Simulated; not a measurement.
Run report: NiSi8, geometry relaxation (part 1 of 3)

System: NiSi8 (slab, 9 atoms in the cell).
Method: DFT PBE, scalar-relativistic, plane waves, PAW, PAW set soft_1, spin-polarised.

The structure derives from a Materials Project entry. The input holds or restrains some coordinates. Figures and captions count atoms from 1; the log counts them from 0 in places.

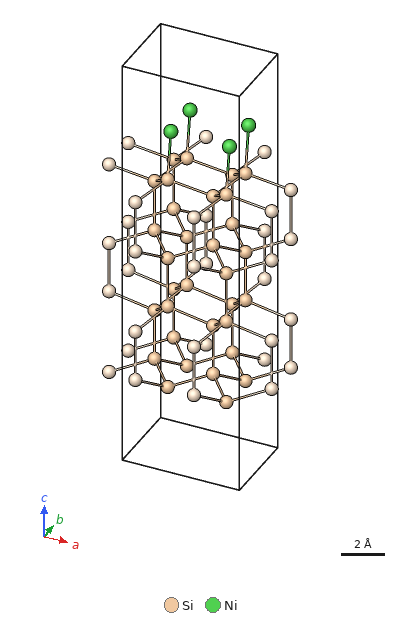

Fig. 1: The structure as given in the input (ball-and-stick view of the 2 × 2 repeat of the cell, with the vacuum cut short, seen slightly off an axis; neighbours outside the cell are drawn fainter). Near neighbours in the crystal (not all of them lie inside the picture): Si has 3 Si at 2.36 Å; Si has 4 Si at 2.32 to 2.43 Å; Si has 1 Ni at 2.29 Å and 3 Si at 2.32 Å; Ni has 1 Si at 2.29 Å.

**The input**
```yaml
crystal:
  lattice:
    - [3.8510822046, 0.0, 0.0]
    - [-1.9255411023, 3.3351350213, 0.0]
    - [0.0, 0.0, 25.7458743228]
  atoms:
    - { symbol: Si, position: [0.6666666667, 0.3333333333, 0.1553646984] }
    - { symbol: Si, position: [0.3333333333, 0.6666666667, 0.1864797866] }
    - { symbol: Si, position: [0.3333333333, 0.6666666667, 0.2789705434] }
    - { symbol: Si, position: [0.6666666667, 0.3333333333, 0.3100856316] }
    - { symbol: Si, position: [0.6666666667, 0.3333333333, 0.4023777062] }
    - { symbol: Si, position: [0.3333333333, 0.6666666667, 0.4328816134] }
    - { symbol: Si, position: [0.3333333333, 0.6666666667, 0.5270845163] }
    - { symbol: Si, position: [0.6666666667, 0.3333333333, 0.553326492] }
    - { symbol: Ni, position: [0.6666666667, 0.5, 0.6386182594], spin: 2.0 }
basis:
  ecutwfc: 420
kpoints:
  mp_grid: { grid: [9, 9, 1] }
hamiltonian:
  xc: pbe
  pseudopotentials: { kind: paw, paw: { folder: soft_1 } }
scf:
  occupations: { method: gaussian, width: 0.05 }
output:
  forces: true
  eigenvalues: true
  populations: true
magnetization:
  spin_polarized: true
relax:
  adjacent_minimum: "off"
  f_tol: 0.025
  max_steps: 30
  constraints: [{ sites: [0, 1, 2, 3, 4, 5] }, { sites: [8], fix: xy }]
efield:
  axis: 3
  dipole_correction: true
  ramp_width: 0.04
```

Run on 2 threads of Arm Neoverse N1, 98 GiB of memory available, shared host.

Launch command:
```bash
dft run input.yaml --threads 2 --pin off --max-ram 6144MiB --backend cpu --events-out ev --progress --plain --runs-dir out
```

**Output**
```
Engine: dft, aarch64-unknown-linux-gnu
Pseudopotentials: kind: paw
Pseudopotential: Si, paw, valence charge 4, recommended cutoff 420 eV (normal), [file]
Pseudopotential: Ni, paw, valence charge 18, recommended cutoff 420 eV (normal), [file]
Functional definition: PBE
  parameter kappa = 0.804
  parameter beta = 0.06672455060314922
  exchange = pbe_x(kappa = kappa, mu = beta*pi^2/3)
  correlation = pbe_c(beta = beta)
Crystal: 9 atoms, lattice volume = 330.677 Å³
Basis set: ecut = 420 eV, 6447 PW (Γ), exchange–correlation on 54×54×360 points (8 copies of the dense FFT grid, shifted against one another)
Bands: 35, of which v1, the nominal top of the filled ones, is band 25 counted from 1 (24 counted from 0)
Symmetry: 1 space group operations
k-points: 41 of 81 (time reversal used)
Non-local potential: Si, projectors of the file, l = 0: 2, l = 1: 2, l = 2: 1
Non-local potential: Ni, projectors of the file, l = 0: 3, l = 1: 2, l = 2: 3, l = 3: 1
PAW form: soft (Blöchl's): semilocal exchange-correlation on the pseudo side does not see the compensation charge
PAW one-centre angular grid: Si, 110 points (default); XC on 64 Gauss nodes
PAW one-centre angular grid: Ni, 590 points (default); XC on 64 Gauss nodes
Initial density: superposition of atomic densities (neutral atoms: chi_scale 0, normalization atom)
Starting moments: Σ|m| = 2 μB on 1 of 9 sites
Initial wavefunctions: pseudopotential atomic-orbital guess
Functional: x = pbe(κ = 0.804, μ = 0.2195149727645171), c = pbe(β = 0.06672455060314922)
SCF iter   1: F=—  HF=-10921.750393 eV  |F-HF|=—  |Δ(HF+E_count)|=         —  Δρ=2.67e-2 (↑1.76e-2 ↓2.67e-2)  dr2=1.07e1  dr2_m=5.32e-1  M=1.353 μB ∫|m|=1.583 μB  β_m=0.93  ethr=3.10e-3  p=0.000 e·Å  D=3.54e-6 V/Å  ΔV_dip=-0.00 eV  dr2_dipole=4.99e0  V_vac-E_F(+/−)=6.23/6.23 eV  ⟨swp⟩=11.7  Hψ=18999  notcnv=0  defer=4
Mixer restart at iter 1: flushing history
efield: sawtooth ramp at fractional position 0.8770 (placed from the atoms, in the widest stretch of the axis that holds none; the zero of the levels goes with the place), width 0.0400; the density the first Hamiltonian is built on has a dipole p = 0.000 e·Å; the dipole correction subtracts the counter field D = 3.54e-6 V/Å, which shifts the + side's vacuum level by -0.00 eV against the − side's; the planar-averaged density in the ramp window peaks in size at 6.3e-6 e/Å³
preconditioner: auto → LDOS  [metal: Δε(μ)=0.004 eV  Ē_g=6.857 eV  σ=0.050 eV  W_gap=0.05  n_scr=46 (ndim 8)  ℏωp=13.2 eV  f_vac=0.367  D(μ)=15.39/eV (n_scr^D=136)]
spin=Collinear: LDOS preconditioning applied to the charge; magnetization (m = ρ↑ − ρ↓) channel mixes plain (no charge-response kernel on spin).
SCF iter   2: F=—  HF=-10921.351764 eV  |F-HF|=—  |Δ(HF+E_count)|=   3.99e-1  Δρ=1.26e-2 (↑1.18e-2 ↓1.26e-2)  dr2=4.22e0  dr2_m=4.22e-2  M=1.349 μB ∫|m|=1.679 μB  β_m=0.46  ethr=3.10e-3  p=0.079 e·Å  D=4.31e-2 V/Å  ΔV_dip=-1.11 eV  dr2_dipole=1.06e0  V_vac-E_F(+/−)=4.98/6.08 eV  ⟨swp⟩=3.0  Hψ=5275  notcnv=0  defer=246
density mixer auto → msr1: a metal under ldos (density of states about μ 1.14 of a free-electron gas's, 46 screened modes)
SCF iter   3: F=—  HF=-10921.556953 eV  |F-HF|=—  |Δ(HF+E_count)|=   2.05e-1  Δρ=5.72e-3 (↑4.79e-3 ↓5.72e-3)  dr2=9.96e-1  dr2_m=3.02e-2  M=1.370 μB ∫|m|=1.720 μB  β_m=0.71  ethr=3.10e-3  p=0.153 e·Å  D=8.35e-2 V/Å  ΔV_dip=-2.15 eV  dr2_dipole=7.04e-1  V_vac-E_F(+/−)=3.64/5.79 eV  ⟨swp⟩=3.4  Hψ=4712  notcnv=0  defer=247
SCF iter   4: F=—  HF=-10921.865464 eV  |F-HF|=—  |Δ(HF+E_count)|=   3.09e-1  Δρ=4.67e-3 (↑4.48e-3 ↓4.67e-3)  dr2=6.56e-1  dr2_m=4.76e-2  M=1.576 μB ∫|m|=1.814 μB  β_m=0.85  ethr=1.99e-3  p=0.120 e·Å  D=6.56e-2 V/Å  ΔV_dip=-1.69 eV  dr2_dipole=4.86e-1  V_vac-E_F(+/−)=3.85/5.54 eV  ⟨swp⟩=2.2  Hψ=4145  notcnv=0  defer=251
SCF iter   5: F=—  HF=-10922.040726 eV  |F-HF|=—  |Δ(HF+E_count)|=   1.75e-1  Δρ=8.03e-3 (↑3.41e-3 ↓8.03e-3)  dr2=5.31e-1  dr2_m=2.14e-2  M=1.790 μB ∫|m|=1.899 μB  β_m=0.72  ethr=1.31e-3  p=0.103 e·Å  D=5.65e-2 V/Å  ΔV_dip=-1.45 eV  dr2_dipole=1.43e-1  V_vac-E_F(+/−)=3.63/5.09 eV  ⟨swp⟩=3.1  Hψ=4522  notcnv=0  defer=270
SCF iter   6: F=—  HF=-10921.982296 eV  |F-HF|=—  |Δ(HF+E_count)|=   5.84e-2  Δρ=1.27e-3 (↑1.27e-3 ↓1.09e-3)  dr2=4.76e-2  dr2_m=1.61e-3  M=1.840 μB ∫|m|=1.940 μB  β_m=0.75  ethr=1.06e-3  p=0.076 e·Å  D=4.18e-2 V/Å  ΔV_dip=-1.08 eV  dr2_dipole=3.69e-2  V_vac-E_F(+/−)=3.83/4.90 eV  ⟨swp⟩=2.8  Hψ=4766  notcnv=0  defer=266
SCF iter   7: F=—  HF=-10921.980327 eV  |F-HF|=—  |Δ(HF+E_count)|=         —  Δρ=9.66e-4 (↑4.48e-4 ↓9.66e-4)  dr2=1.33e-2  dr2_m=1.03e-3  M=1.892 μB ∫|m|=1.983 μB  β_m=0.75  ethr=9.52e-5  p=0.060 e·Å  D=3.30e-2 V/Å  ΔV_dip=-0.85 eV  dr2_dipole=2.14e-4  V_vac-E_F(+/−)=3.92/4.77 eV  ⟨swp⟩=2.6  Hψ=4491  notcnv=0  defer=287
Mixer restart at iter 7: flushing history
SCF iter   8: F=—  HF=-10921.981146 eV  |F-HF|=—  |Δ(HF+E_count)|=   8.19e-4  Δρ=4.69e-4 (↑2.25e-4 ↓4.69e-4)  dr2=2.78e-3  dr2_m=1.21e-4  M=1.890 μB ∫|m|=1.982 μB  β_m=0.72  ethr=2.67e-5  p=0.057 e·Å  D=3.13e-2 V/Å  ΔV_dip=-0.81 eV  dr2_dipole=6.13e-7  V_vac-E_F(+/−)=3.94/4.74 eV  ⟨swp⟩=2.1  Hψ=3927  notcnv=0  defer=287
SCF iter   9: F=—  HF=-10921.981494 eV  |F-HF|=—  |Δ(HF+E_count)|=   3.48e-4  Δρ=3.05e-4 (↑2.53e-4 ↓3.05e-4)  dr2=1.28e-3  dr2_m=7.76e-5  M=1.892 μB ∫|m|=1.985 μB  β_m=0.66  ethr=5.56e-6  p=0.056 e·Å  D=3.04e-2 V/Å  ΔV_dip=-0.78 eV  dr2_dipole=5.15e-5  V_vac-E_F(+/−)=3.95/4.73 eV  ⟨swp⟩=2.0  Hψ=4395  notcnv=0  defer=295
SCF iter  10: F=—  HF=-10921.981535 eV  |F-HF|=—  |Δ(HF+E_count)|=   4.06e-5  Δρ=3.27e-4 (↑4.98e-5 ↓3.27e-4)  dr2=3.21e-4  dr2_m=8.58e-5  M=1.896 μB ∫|m|=1.989 μB  β_m=0.83  ethr=2.56e-6  p=0.055 e·Å  D=3.00e-2 V/Å  ΔV_dip=-0.77 eV  dr2_dipole=1.10e-4  V_vac-E_F(+/−)=3.95/4.72 eV  ⟨swp⟩=2.0  Hψ=3970  notcnv=0  defer=295
SCF iter  11: F=—  HF=-10921.981736 eV  |F-HF|=—  |Δ(HF+E_count)|=   2.01e-4  Δρ=2.01e-4 (↑8.98e-5 ↓2.01e-4)  dr2=1.12e-4  dr2_m=2.45e-5  M=1.896 μB ∫|m|=1.990 μB  β_m=0.91  ethr=6.42e-7  p=0.054 e·Å  D=2.96e-2 V/Å  ΔV_dip=-0.76 eV  dr2_dipole=3.55e-5  V_vac-E_F(+/−)=3.96/4.72 eV  ⟨swp⟩=2.0  Hψ=4929  notcnv=0  defer=295
SCF iter  12: F=—  HF=-10921.981808 eV  |F-HF|=—  |Δ(HF+E_count)|=   7.18e-5  Δρ=1.83e-4 (↑8.79e-5 ↓1.83e-4)  dr2=9.80e-5  dr2_m=2.02e-5  M=1.896 μB ∫|m|=1.990 μB  β_m=0.68  ethr=2.24e-7  p=0.055 e·Å  D=2.99e-2 V/Å  ΔV_dip=-0.77 eV  dr2_dipole=7.08e-6  V_vac-E_F(+/−)=3.95/4.72 eV  ⟨swp⟩=2.0  Hψ=5019  notcnv=0  defer=295
SCF iter  13: F=—  HF=-10921.981911 eV  |F-HF|=—  |Δ(HF+E_count)|=   1.03e-4  Δρ=1.87e-4 (↑1.90e-5 ↓1.87e-4)  dr2=4.33e-5  dr2_m=2.96e-5  M=1.894 μB ∫|m|=1.988 μB  β_m=0.98  ethr=1.96e-7  p=0.055 e·Å  D=3.01e-2 V/Å  ΔV_dip=-0.78 eV  dr2_dipole=2.06e-5  V_vac-E_F(+/−)=3.95/4.73 eV  ⟨swp⟩=2.1  Hψ=4879  notcnv=0  defer=295
SCF iter  14: F=—  HF=-10921.981970 eV  |F-HF|=—  |Δ(HF+E_count)|=   5.87e-5  Δρ=1.68e-4 (↑3.21e-5 ↓1.68e-4)  dr2=3.47e-5  dr2_m=2.14e-5  M=1.894 μB ∫|m|=1.988 μB  β_m=0.46  ethr=8.66e-8  p=0.055 e·Å  D=3.00e-2 V/Å  ΔV_dip=-0.77 eV  dr2_dipole=2.97e-6  V_vac-E_F(+/−)=3.95/4.73 eV  ⟨swp⟩=2.1  Hψ=4732  notcnv=0  defer=295
SCF iter  15: F=—  HF=-10921.982056 eV  |F-HF|=—  |Δ(HF+E_count)|=   8.60e-5  Δρ=1.57e-4 (↑1.56e-5 ↓1.57e-4)  dr2=1.30e-5  dr2_m=2.03e-5  M=1.894 μB ∫|m|=1.988 μB  β_m=0.36  ethr=6.95e-8  p=0.055 e·Å  D=3.01e-2 V/Å  ΔV_dip=-0.77 eV  dr2_dipole=1.77e-7  V_vac-E_F(+/−)=3.95/4.72 eV  ⟨swp⟩=2.0  Hψ=4817  notcnv=0  defer=295
SCF iter  16: F=—  HF=-10921.982143 eV  |F-HF|=—  |Δ(HF+E_count)|=   8.70e-5  Δρ=1.53e-4 (↑1.43e-5 ↓1.53e-4)  dr2=1.08e-5  dr2_m=1.96e-5  M=1.894 μB ∫|m|=1.988 μB  β_m=0.47  ethr=2.59e-8  p=0.055 e·Å  D=3.01e-2 V/Å  ΔV_dip=-0.77 eV  dr2_dipole=2.15e-7  V_vac-E_F(+/−)=3.95/4.73 eV  ⟨swp⟩=2.0  Hψ=4942  notcnv=0  defer=295
SCF iter  17: F=—  HF=-10921.982287 eV  |F-HF|=—  |Δ(HF+E_count)|=   1.44e-4  Δρ=1.35e-4 (↑1.37e-5 ↓1.35e-4)  dr2=8.69e-6  dr2_m=1.54e-5  M=1.894 μB ∫|m|=1.988 μB  β_m=0.37  ethr=2.15e-8  p=0.055 e·Å  D=3.00e-2 V/Å  ΔV_dip=-0.77 eV  dr2_dipole=1.87e-7  V_vac-E_F(+/−)=3.95/4.72 eV  ⟨swp⟩=2.4  Hψ=4980  notcnv=0  defer=295
SCF iter  18: F=—  HF=-10921.982384 eV  |F-HF|=—  |Δ(HF+E_count)|=   9.66e-5  Δρ=1.47e-4 (↑2.02e-5 ↓1.47e-4)  dr2=1.44e-5  dr2_m=1.77e-5  M=1.893 μB ∫|m|=1.987 μB  β_m=0.13  ethr=1.74e-8  p=0.055 e·Å  D=3.01e-2 V/Å  ΔV_dip=-0.77 eV  dr2_dipole=3.24e-6  V_vac-E_F(+/−)=3.95/4.73 eV  ⟨swp⟩=2.9  Hψ=5139  notcnv=0  defer=295
SCF iter  19: F=—  HF=-10921.982522 eV  |F-HF|=—  |Δ(HF+E_count)|=   1.39e-4  Δρ=8.73e-5 (↑1.75e-5 ↓8.73e-5)  dr2=3.96e-5  dr2_m=5.68e-6  M=1.896 μB ∫|m|=1.990 μB  β_m=0.43  ethr=1.74e-8  p=0.055 e·Å  D=2.99e-2 V/Å  ΔV_dip=-0.77 eV  dr2_dipole=2.84e-5  V_vac-E_F(+/−)=3.95/4.72 eV  ⟨swp⟩=3.0  Hψ=5356  notcnv=0  defer=295
SCF iter  20: F=-10921.982392 eV  HF=-10921.982521 eV  |F-HF|=1.29e-4  |Δ(HF+E_count)|=   1.77e-6  Δρ=1.44e-4 (↑1.61e-5 ↓1.44e-4)  dr2=9.90e-5  dr2_m=1.79e-5  M=1.896 μB ∫|m|=1.990 μB  β_m=0.47  ethr=1.74e-8  p=0.055 e·Å  D=3.00e-2 V/Å  ΔV_dip=-0.77 eV  dr2_dipole=6.57e-5  V_vac-E_F(+/−)=3.95/4.72 eV  ⟨swp⟩=2.0  Hψ=4983  notcnv=0  defer=295  recentre
SCF iter  21: F=-10921.982373 eV  HF=-10921.982520 eV  |F-HF|=1.47e-4  |Δ(HF+E_count)|=   5.39e-7  Δρ=1.45e-4 (↑1.69e-5 ↓1.45e-4)  dr2=1.09e-4  dr2_m=1.83e-5  M=1.896 μB ∫|m|=1.991 μB  β_m=0.51  ethr=1.74e-8  p=0.055 e·Å  D=3.00e-2 V/Å  ΔV_dip=-0.77 eV  dr2_dipole=7.38e-5  V_vac-E_F(+/−)=3.95/4.72 eV  ⟨swp⟩=1.0  Hψ=2870  notcnv=0  defer=295
SCF iter  22: F=-10921.982389 eV  HF=-10921.982526 eV  |F-HF|=1.37e-4  |Δ(HF+E_count)|=   6.30e-6  Δρ=1.36e-4 (↑2.25e-5 ↓1.36e-4)  dr2=1.01e-4  dr2_m=1.76e-5  M=1.896 μB ∫|m|=1.990 μB  β_m=0.60  ethr=1.74e-8  p=0.055 e·Å  D=3.00e-2 V/Å  ΔV_dip=-0.77 eV  dr2_dipole=6.58e-5  V_vac-E_F(+/−)=3.95/4.72 eV  ⟨swp⟩=1.4  Hψ=2902  notcnv=0  defer=295
SCF iter  23: F=-10921.982527 eV  HF=-10921.982545 eV  |F-HF|=1.77e-5  |Δ(HF+E_count)|=   1.87e-5  Δρ=3.71e-5 (↑1.79e-5 ↓3.71e-5)  dr2=1.24e-5  dr2_m=1.85e-6  M=1.894 μB ∫|m|=1.989 μB  β_m=0.70  ethr=1.74e-8  p=0.055 e·Å  D=2.99e-2 V/Å  ΔV_dip=-0.77 eV  dr2_dipole=9.53e-6  V_vac-E_F(+/−)=3.95/4.72 eV  ⟨swp⟩=2.0  Hψ=4911  notcnv=0  defer=295
SCF iter  24: F=-10921.982526 eV  HF=-10921.982546 eV  |F-HF|=2.02e-5  |Δ(HF+E_count)|=   1.38e-6  Δρ=5.52e-5 (↑7.69e-6 ↓5.52e-5)  dr2=1.61e-5  dr2_m=1.97e-6  M=1.895 μB ∫|m|=1.989 μB  β_m=0.56  ethr=1.74e-8  p=0.055 e·Å  D=3.00e-2 V/Å  ΔV_dip=-0.77 eV  dr2_dipole=7.52e-6  V_vac-E_F(+/−)=3.95/4.72 eV  ⟨swp⟩=2.0  Hψ=3437  notcnv=0  defer=295
SCF iter  25: F=-10921.982544 eV  HF=-10921.982547 eV  |F-HF|=2.93e-6  |Δ(HF+E_count)|=   4.04e-7  Δρ=2.61e-5 (↑1.47e-6 ↓2.61e-5)  dr2=2.60e-6  dr2_m=5.41e-7  M=1.894 μB ∫|m|=1.989 μB  β_m=0.78  ethr=1.74e-8  p=0.055 e·Å  D=3.00e-2 V/Å  ΔV_dip=-0.77 eV  dr2_dipole=1.52e-6  V_vac-E_F(+/−)=3.95/4.72 eV  ⟨swp⟩=2.0  Hψ=3970  notcnv=0  defer=295
SCF iter  26: F=-10921.982491 eV  HF=-10921.982548 eV  |F-HF|=5.78e-5  |Δ(HF+E_count)|=   1.62e-6  Δρ=7.21e-5 (↑6.05e-6 ↓7.21e-5)  dr2=3.76e-5  dr2_m=3.56e-6  M=1.895 μB ∫|m|=1.990 μB  β_m=0.78  ethr=5.21e-9  p=0.055 e·Å  D=3.00e-2 V/Å  ΔV_dip=-0.77 eV  dr2_dipole=2.22e-5  V_vac-E_F(+/−)=3.95/4.72 eV  ⟨swp⟩=2.0  Hψ=4693  notcnv=0  defer=295  recentre
SCF iter  27: F=-10921.982547 eV  HF=-10921.982548 eV  |F-HF|=5.01e-7  |Δ(HF+E_count)|=   5.55e-7  Δρ=8.22e-6 (↑2.77e-6 ↓8.22e-6)  dr2=4.36e-7  dr2_m=3.65e-8  M=1.894 μB ∫|m|=1.989 μB  ethr=5.21e-9  p=0.055 e·Å  D=3.00e-2 V/Å  ΔV_dip=-0.77 eV  dr2_dipole=1.20e-7  V_vac-E_F(+/−)=3.95/4.72 eV  ⟨swp⟩=15.2  Hψ=15600  notcnv=0
at 3 of the mixer's solves, the last at iteration 21, it left a direction of its history that read negative out of its fit and stepped the other way along it
SCF 1 converged in 27 iterations: F = -10921.982547 eV  dr2 = 4.36e-7
  greatest PAW one-centre occupation: 1.002 electrons in one spin orbital (limit 2), on the Ni atom at site 8 (counted from 0), in its partial waves of l = 1
```

Timing: the PBE relaxation behind this (9 atoms in its input) took 18 min of wall time on 2 threads of Arm Neoverse N1. The machine was shared with other jobs. The program was a development build.
